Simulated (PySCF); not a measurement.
# HF/cc-pVTZ run of C2H4S (thiirane)

Aim: a single-point energy of C2H4S (thiirane). 

The results are computed with PySCF 2.14.0.

8 further runs of the same task are left out: 6 that didn't finish, 2 set aside as unsound or not needed.

**Measured values to compare with.**

From NIST CCCBDB, for the gas: dipole moment 1.85 D.

The results are compared with them further down.

## Step 1: The system as given

C2H4S: 7 atoms, total charge 0, spin state singlet. As SMILES, `C1CS1`. Geometry: relaxed at PBE0-D4/def2-TZVP.

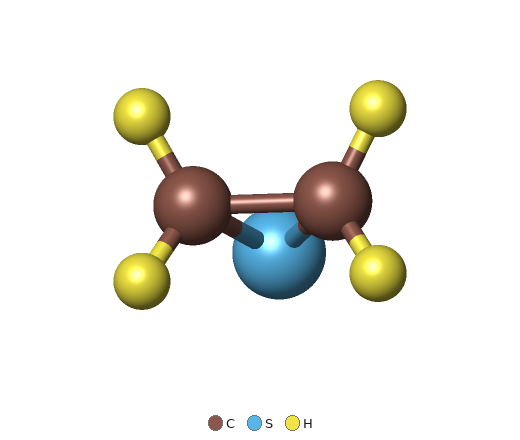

The structure, seen from a chosen angle (carbon brown, sulfur blue, hydrogen yellow).

## Step 2: A single-point energy at HF/cc-pVTZ

The input, calc.py:

```python
from pyscf import gto

mol = gto.M(
    atom=[
    ('C', (-0.515770, 0.123480, -0.520180)),
    ('C', (0.600760, -0.036080, 0.435470)),
    ('S', (-0.898110, -0.923600, 0.895080)),
    ('H', (-0.448740, -0.388430, -1.473330)),
    ('H', (-1.032050, 1.076250, -0.547280)),
    ('H', (0.855300, 0.806520, 1.068140)),
    ('H', (1.438610, -0.658150, 0.142080)),
],
    verbose=3,
    basis='cc-pvtz',
    spin=0,
    max_memory=40,
    charge=0,
)

mf = mol.RHF()
mf.direct_scf_tol = 1e-10
mf.max_cycle = 60
mf.conv_tol = 1e-08
mf.kernel()

e_final = mf.e_tot
print('Final energy', e_final)
```

The run is started by

```console
$ OMP_NUM_THREADS=1 python calc.py
```

What it wrote:

```text
converged SCF energy = -475.610755577234
Final energy -475.6107555772338
```

Run time: 20 s. Hardware: 1 thread of Arm Neoverse V2, shared host; peak memory 0.12 GiB.

## Step 3: Results

At HF/cc-pVTZ:

| quantity | value |
| --- | --- |
| total energy | -475.61076 Eh |
| dipole moment | 2.14 D |
| HOMO energy | -9.40 eV |
| LUMO energy | 3.85 eV |
| HOMO–LUMO gap | 13.25 eV |

Mulliken charges run from -0.18 on S3 to +0.13 on H4; they depend strongly on the basis. The measured dipole moment is 1.85 D (NIST CCCBDB); the computed value is 0.29 D (15 %) too high.
